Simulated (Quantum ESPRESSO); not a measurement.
# Band-structure run of KZrO$_{3}$ (part 1 of 2)

System: KZrO$_{3}$ (5 atoms in the cell).
Method: Kohn-Sham DFT of a periodic cell, r2SCAN, SG15 PBE 1.2, no spin polarisation (Quantum ESPRESSO 7.5).

The structure derives from a Materials Project entry.

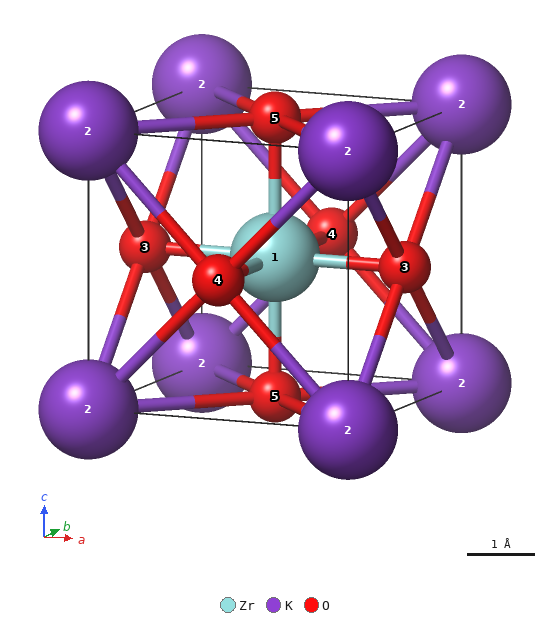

The input geometry (ball-and-stick view of the cell of the calculation, seen slightly off an axis; atoms are numbered from 1 in the order of the input). An atom can appear more than once, as a periodic image.

The input:
```
&CONTROL
  calculation = 'scf'
  prefix = 'pwscf'
  outdir = './tmp'
  pseudo_dir = './pseudo'
  tprnfor = .true.
  tstress = .true.
  disk_io = 'low'
/
&SYSTEM
  ibrav = 0
  nat = 5
  ntyp = 3
  ecutwfc = 88
  nbnd = 28
  input_dft = 'r2scan'
  occupations = 'smearing'
  smearing = 'fd'
  degauss = 0.00367493
  nosym = .true.
/
&ELECTRONS
  conv_thr = 1d-08
  electron_maxstep = 120
  mixing_beta = 0.5
/
ATOMIC_SPECIES
Zr    91.2240 Zr_ONCV_PBE-1.2.upf
K     39.0983 K_ONCV_PBE-1.2.upf
O     15.9990 O_ONCV_PBE-1.2.upf
CELL_PARAMETERS angstrom
   4.2382850000    0.0000000000    0.0000000000
   0.0000000000    4.2382850000    0.0000000000
   0.0000000000    0.0000000000    4.2382850000
ATOMIC_POSITIONS crystal
Zr     0.5000000000    0.5000000000    0.5000000000
K      0.0000000000    0.0000000000    0.0000000000
O      0.0000000000    0.5000000000    0.5000000000
O      0.5000000000    0.0000000000    0.5000000000
O      0.5000000000    0.5000000000    0.0000000000
K_POINTS automatic
4 4 4 0 0 0
```

File bands.in:
```
&CONTROL
  calculation = 'bands'
  prefix = 'pwscf'
  outdir = './tmp'
  pseudo_dir = './pseudo'
  disk_io = 'low'
  verbosity = 'high'
/
&SYSTEM
  ibrav = 0
  nat = 5
  ntyp = 3
  ecutwfc = 88
  nbnd = 28
  input_dft = 'r2scan'
  occupations = 'smearing'
  smearing = 'fd'
  degauss = 0.00367493
  nosym = .true.
/
&ELECTRONS
  conv_thr = 1d-08
  electron_maxstep = 120
  mixing_beta = 0.5
  diago_full_acc = .true.
  startingwfc = 'random'
/
ATOMIC_SPECIES
Zr    91.2240 Zr_ONCV_PBE-1.2.upf
K     39.0983 K_ONCV_PBE-1.2.upf
O     15.9990 O_ONCV_PBE-1.2.upf
CELL_PARAMETERS angstrom
   4.2382850000    0.0000000000    0.0000000000
   0.0000000000    4.2382850000    0.0000000000
   0.0000000000    0.0000000000    4.2382850000
ATOMIC_POSITIONS crystal
Zr     0.5000000000    0.5000000000    0.5000000000
K      0.0000000000    0.0000000000    0.0000000000
O      0.0000000000    0.5000000000    0.5000000000
O      0.5000000000    0.0000000000    0.5000000000
O      0.5000000000    0.5000000000    0.0000000000
K_POINTS crystal
60
 0.0000000000  0.0000000000  0.0000000000 1
 0.0000000000  0.0714285714  0.0000000000 1
 0.0000000000  0.1428571429  0.0000000000 1
 0.0000000000  0.2142857143  0.0000000000 1
 0.0000000000  0.2857142857  0.0000000000 1
 0.0000000000  0.3571428571  0.0000000000 1
 0.0000000000  0.4285714286  0.0000000000 1
 0.0000000000  0.5000000000  0.0000000000 1
 0.0714285714  0.5000000000  0.0000000000 1
 0.1428571429  0.5000000000  0.0000000000 1
 0.2142857143  0.5000000000  0.0000000000 1
 0.2857142857  0.5000000000  0.0000000000 1
 0.3571428571  0.5000000000  0.0000000000 1
 0.4285714286  0.5000000000  0.0000000000 1
 0.5000000000  0.5000000000  0.0000000000 1
 0.4545454545  0.4545454545  0.0000000000 1
 0.4090909091  0.4090909091  0.0000000000 1
 0.3636363636  0.3636363636  0.0000000000 1
 0.3181818182  0.3181818182  0.0000000000 1
 0.2727272727  0.2727272727  0.0000000000 1
 0.2272727273  0.2272727273  0.0000000000 1
 0.1818181818  0.1818181818  0.0000000000 1
 0.1363636364  0.1363636364  0.0000000000 1
 0.0909090909  0.0909090909  0.0000000000 1
 0.0454545455  0.0454545455  0.0000000000 1
 0.0000000000  0.0000000000  0.0000000000 1
 0.0357142857  0.0357142857  0.0357142857 1
 0.0714285714  0.0714285714  0.0714285714 1
 0.1071428571  0.1071428571  0.1071428571 1
 0.1428571429  0.1428571429  0.1428571429 1
 0.1785714286  0.1785714286  0.1785714286 1
 0.2142857143  0.2142857143  0.2142857143 1
 0.2500000000  0.2500000000  0.2500000000 1
 0.2857142857  0.2857142857  0.2857142857 1
 0.3214285714  0.3214285714  0.3214285714 1
 0.3571428571  0.3571428571  0.3571428571 1
 0.3928571429  0.3928571429  0.3928571429 1
 0.4285714286  0.4285714286  0.4285714286 1
 0.4642857143  0.4642857143  0.4642857143 1
 0.5000000000  0.5000000000  0.5000000000 1
 0.4545454545  0.5000000000  0.4545454545 1
 0.4090909091  0.5000000000  0.4090909091 1
 0.3636363636  0.5000000000  0.3636363636 1
 0.3181818182  0.5000000000  0.3181818182 1
 0.2727272727  0.5000000000  0.2727272727 1
 0.2272727273  0.5000000000  0.2272727273 1
 0.1818181818  0.5000000000  0.1818181818 1
 0.1363636364  0.5000000000  0.1363636364 1
 0.0909090909  0.5000000000  0.0909090909 1
 0.0454545455  0.5000000000  0.0454545455 1
 0.0000000000  0.5000000000  0.0000000000 1
 0.5000000000  0.5000000000  0.0000000000 1
 0.5000000000  0.5000000000  0.0625000000 1
 0.5000000000  0.5000000000  0.1250000000 1
 0.5000000000  0.5000000000  0.1875000000 1
 0.5000000000  0.5000000000  0.2500000000 1
 0.5000000000  0.5000000000  0.3125000000 1
 0.5000000000  0.5000000000  0.3750000000 1
 0.5000000000  0.5000000000  0.4375000000 1
 0.5000000000  0.5000000000  0.5000000000 1
```

Machine: 4 threads of Arm Neoverse V1, 112 GiB of memory available, shared host.

Command:
```bash
OMP_NUM_THREADS=1 mpirun -n 4 pw.x -nk 2 -in pw.in > pw.out
OMP_NUM_THREADS=1 mpirun -n 4 pw.x -nk 4 -in bands.in > bands.out
```

Output:
```
This program is part of the open-source Quantum ESPRESSO suite
     for quantum simulation of materials; please cite
         "P. Giannozzi et al., J. Phys.:Condens. Matter 21 395502 (2009);
         "P. Giannozzi et al., J. Phys.:Condens. Matter 29 465901 (2017);
         "P. Giannozzi et al., J. Chem. Phys. 152 154105 (2020);
          URL
     in publications or presentations arising from this work. More details at

     IMPORTANT: XC functional enforced from input :
     Exchange-correlation= R2SCAN
                           (   0   0   0   0   0 497 498)
     Any further DFT definition will be discarded
     Please, verify this is what you really want

     K-points division:     npool     =       2
     Subspace diagonalization in iterative solution of the eigenvalue problem:
     a serial algorithm will be used

     --------------------
     sticks:   dense  smooth     PW     G-vecs:    dense   smooth      PW
     Min         894     894    258                28680    28680    4414
     Max         895     895    259                28683    28683    4415
     Sum        1789    1789    517                57363    57363    8829

     Using Slab Decomposition

     bravais-lattice index     =            0
     lattice parameter (alat)  =       8.0092  a.u.
     unit-cell volume          =     513.7680 (a.u.)^3
     number of atoms/cell      =            5
     number of atomic types    =            3
     number of electrons       =        39.00
     number of Kohn-Sham states=           28
     kinetic-energy cutoff     =      88.0000  Ry
     charge density cutoff     =     352.0000  Ry
     scf convergence threshold =      1.0E-08
     mixing beta               =       0.5000
     number of iterations used =            8  plain     mixing
     Exchange-correlation= R2SCAN
                           (   0   0   0   0   0 497 498)

     celldm(1)=   8.009198  celldm(2)=   0.000000  celldm(3)=   0.000000
     celldm(4)=   0.000000  celldm(5)=   0.000000  celldm(6)=   0.000000

     crystal axes: (cart. coord. in units of alat)
               a(1) = (   1.000000   0.000000   0.000000 )
               a(2) = (   0.000000   1.000000   0.000000 )
               a(3) = (   0.000000   0.000000   1.000000 )

     reciprocal axes: (cart. coord. in units 2 pi/alat)
               b(1) = (  1.000000  0.000000  0.000000 )
               b(2) = (  0.000000  1.000000  0.000000 )
               b(3) = (  0.000000  0.000000  1.000000 )

     PseudoPot. # 1 for Zr read from file:
     Zr_ONCV_PBE-1.2.upf
     Pseudo is Norm-conserving, Zval = 12.0
     Generated using ONCVPSP code by D. R. Hamann
     Using radial grid of  602 points,  6 beta functions with:
                l(1) =   0
                l(2) =   0
                l(3) =   1
                l(4) =   1
                l(5) =   2
                l(6) =   2

     PseudoPot. # 2 for K  read from file:
     K_ONCV_PBE-1.2.upf
     Pseudo is Norm-conserving, Zval =  9.0
     Generated using ONCVPSP code by D. R. Hamann
     Using radial grid of  602 points,  6 beta functions with:
                l(1) =   0
                l(2) =   0
                l(3) =   1
                l(4) =   1
                l(5) =   2
                l(6) =   2

     PseudoPot. # 3 for O  read from file:
     O_ONCV_PBE-1.2.upf
     Pseudo is Norm-conserving, Zval =  6.0
     Generated using ONCVPSP code by D. R. Hamann
     Using radial grid of  602 points,  4 beta functions with:
                l(1) =   0
                l(2) =   0
                l(3) =   1
                l(4) =   1

     atomic species   valence    mass     pseudopotential
     Zr               12.00    91.22400     Zr( 1.00)
     K                 9.00    39.09830     K ( 1.00)
     O                 6.00    15.99900     O ( 1.00)

     No symmetry found

   Cartesian axes

     site n.     atom                  positions (alat units)
         1        Zr     tau(   1) = (   0.5000000   0.5000000   0.5000000  )
         2        K      tau(   2) = (   0.0000000   0.0000000   0.0000000  )
         3        O      tau(   3) = (   0.0000000   0.5000000   0.5000000  )
         4        O      tau(   4) = (   0.5000000   0.0000000   0.5000000  )
         5        O      tau(   5) = (   0.5000000   0.5000000   0.0000000  )

     number of k points=    36  Fermi-Dirac smearing, width (Ry)=  0.0037
                       cart. coord. in units 2pi/alat
        k(    1) = (   0.0000000   0.0000000   0.0000000), wk =   0.0312500
        k(    2) = (   0.0000000   0.0000000   0.2500000), wk =   0.0625000
        k(    3) = (   0.0000000   0.0000000  -0.5000000), wk =   0.0312500
        k(    4) = (   0.0000000   0.2500000   0.0000000), wk =   0.0625000
        k(    5) = (   0.0000000   0.2500000   0.2500000), wk =   0.0625000
        k(    6) = (   0.0000000   0.2500000  -0.5000000), wk =   0.0625000
        k(    7) = (   0.0000000   0.2500000  -0.2500000), wk =   0.0625000
        k(    8) = (   0.0000000  -0.5000000   0.0000000), wk =   0.0312500
        k(    9) = (   0.0000000  -0.5000000   0.2500000), wk =   0.0625000
        k(   10) = (   0.0000000  -0.5000000  -0.5000000), wk =   0.0312500
        k(   11) = (   0.2500000   0.0000000   0.0000000), wk =   0.0625000
        k(   12) = (   0.2500000   0.0000000   0.2500000), wk =   0.0625000
        k(   13) = (   0.2500000   0.0000000  -0.5000000), wk =   0.0625000
        k(   14) = (   0.2500000   0.0000000  -0.2500000), wk =   0.0625000
        k(   15) = (   0.2500000   0.2500000   0.0000000), wk =   0.0625000
        k(   16) = (   0.2500000   0.2500000   0.2500000), wk =   0.0625000
        k(   17) = (   0.2500000   0.2500000  -0.5000000), wk =   0.0625000
        k(   18) = (   0.2500000   0.2500000  -0.2500000), wk =   0.0625000
        k(   19) = (   0.2500000  -0.5000000   0.0000000), wk =   0.0625000
        k(   20) = (   0.2500000  -0.5000000   0.2500000), wk =   0.0625000
        k(   21) = (   0.2500000  -0.5000000  -0.5000000), wk =   0.0625000
        k(   22) = (   0.2500000  -0.5000000  -0.2500000), wk =   0.0625000
        k(   23) = (   0.2500000  -0.2500000   0.0000000), wk =   0.0625000
        k(   24) = (   0.2500000  -0.2500000   0.2500000), wk =   0.0625000
        k(   25) = (   0.2500000  -0.2500000  -0.5000000), wk =   0.0625000
        k(   26) = (   0.2500000  -0.2500000  -0.2500000), wk =   0.0625000
        k(   27) = (  -0.5000000   0.0000000   0.0000000), wk =   0.0312500
        k(   28) = (  -0.5000000   0.0000000   0.2500000), wk =   0.0625000
        k(   29) = (  -0.5000000   0.0000000  -0.5000000), wk =   0.0312500
        k(   30) = (  -0.5000000   0.2500000   0.0000000), wk =   0.0625000
        k(   31) = (  -0.5000000   0.2500000   0.2500000), wk =   0.0625000
        k(   32) = (  -0.5000000   0.2500000  -0.5000000), wk =   0.0625000
        k(   33) = (  -0.5000000   0.2500000  -0.2500000), wk =   0.0625000
        k(   34) = (  -0.5000000  -0.5000000   0.0000000), wk =   0.0312500
        k(   35) = (  -0.5000000  -0.5000000   0.2500000), wk =   0.0625000
        k(   36) = (  -0.5000000  -0.5000000  -0.5000000), wk =   0.0312500

     Dense  grid:    57363 G-vectors     FFT dimensions: (  48,  48,  48)

     WARNING: libxc functional with ID  497 depends
      on external parameters: check the user_guide of
      QE if you need to modify them or to check their
      default values.

     WARNING: libxc functional with ID  498 depends
      on external parameters: check the user_guide of
      QE if you need to modify them or to check their
      default values.

     Initial potential from superposition of free atoms

     starting charge      38.5796, renormalised to      39.0000
     Starting wfcs are random

     Self-consistent Calculation

     iteration #  1     ecut=    88.00 Ry     beta= 0.50
     Davidson diagonalization with overlap
     ethr =  1.00E-02,  avg # of iterations = 10.8

     total energy              =    -247.85989481 Ry
     estimated scf accuracy    <      42.44058854 Ry

     iteration #  2     ecut=    88.00 Ry     beta= 0.50
     Davidson diagonalization with overlap
     ethr =  1.00E-02,  avg # of iterations =  1.1

     total energy              =    -248.07933743 Ry
     estimated scf accuracy    <       6.17316217 Ry

     iteration #  3     ecut=    88.00 Ry     beta= 0.50
     Davidson diagonalization with overlap
     ethr =  1.00E-02,  avg # of iterations =  1.0

     total energy              =    -248.11053121 Ry
     estimated scf accuracy    <       1.57537716 Ry

     iteration #  4     ecut=    88.00 Ry     beta= 0.50
     Davidson diagonalization with overlap
     ethr =  4.04E-03,  avg # of iterations =  1.0

     total energy              =    -248.12281073 Ry
     estimated scf accuracy    <       0.54732770 Ry

     iteration #  5     ecut=    88.00 Ry     beta= 0.50
     Davidson diagonalization with overlap
     ethr =  1.40E-03,  avg # of iterations =  1.1

     total energy              =    -248.13303959 Ry
     estimated scf accuracy    <       0.00835120 Ry

     iteration #  6     ecut=    88.00 Ry     beta= 0.50
     Davidson diagonalization with overlap
     ethr =  2.14E-05,  avg # of iterations =  7.5

     total energy              =    -248.13343566 Ry
     estimated scf accuracy    <       0.00144894 Ry

     iteration #  7     ecut=    88.00 Ry     beta= 0.50
     Davidson diagonalization with overlap
     ethr =  3.72E-06,  avg # of iterations =  2.3

     total energy              =    -248.13347627 Ry
     estimated scf accuracy    <       0.00192933 Ry

     iteration #  8     ecut=    88.00 Ry     beta= 0.50
     Davidson diagonalization with overlap
     ethr =  3.72E-06,  avg # of iterations =  1.0

     total energy              =    -248.13350611 Ry
     estimated scf accuracy    <       0.00065783 Ry

     iteration #  9     ecut=    88.00 Ry     beta= 0.50
     Davidson diagonalization with overlap
     ethr =  1.69E-06,  avg # of iterations =  1.2

     total energy              =    -248.13351462 Ry
     estimated scf accuracy    <       0.00006041 Ry

     iteration # 10     ecut=    88.00 Ry     beta= 0.50
     Davidson diagonalization with overlap
     ethr =  1.55E-07,  avg # of iterations =  1.0

     total energy              =    -248.13351526 Ry
     estimated scf accuracy    <       0.00000552 Ry

     iteration # 11     ecut=    88.00 Ry     beta= 0.50
     Davidson diagonalization with overlap
     ethr =  1.42E-08,  avg # of iterations =  1.3

     total energy              =    -248.13351532 Ry
     estimated scf accuracy    <       0.00000661 Ry

     iteration # 12     ecut=    88.00 Ry     beta= 0.50
     Davidson diagonalization with overlap
     ethr =  1.42E-08,  avg # of iterations =  1.0

     total energy              =    -248.13351552 Ry
     estimated scf accuracy    <       0.00000159 Ry

     iteration # 13     ecut=    88.00 Ry     beta= 0.50
     Davidson diagonalization with overlap
     ethr =  4.09E-09,  avg # of iterations =  1.0

     total energy              =    -248.13351553 Ry
     estimated scf accuracy    <       0.00000015 Ry

     iteration # 14     ecut=    88.00 Ry     beta= 0.50
     Davidson diagonalization with overlap
     ethr =  3.94E-10,  avg # of iterations =  1.5

     total energy              =    -248.13351554 Ry
     estimated scf accuracy    <       0.00000002 Ry

     iteration # 15     ecut=    88.00 Ry     beta= 0.50
     Davidson diagonalization with overlap
     ethr =  4.52E-11,  avg # of iterations =  3.0

     End of self-consistent calculation

          k = 0.0000 0.0000 0.0000 (  7123 PWs)   bands (ev):
```
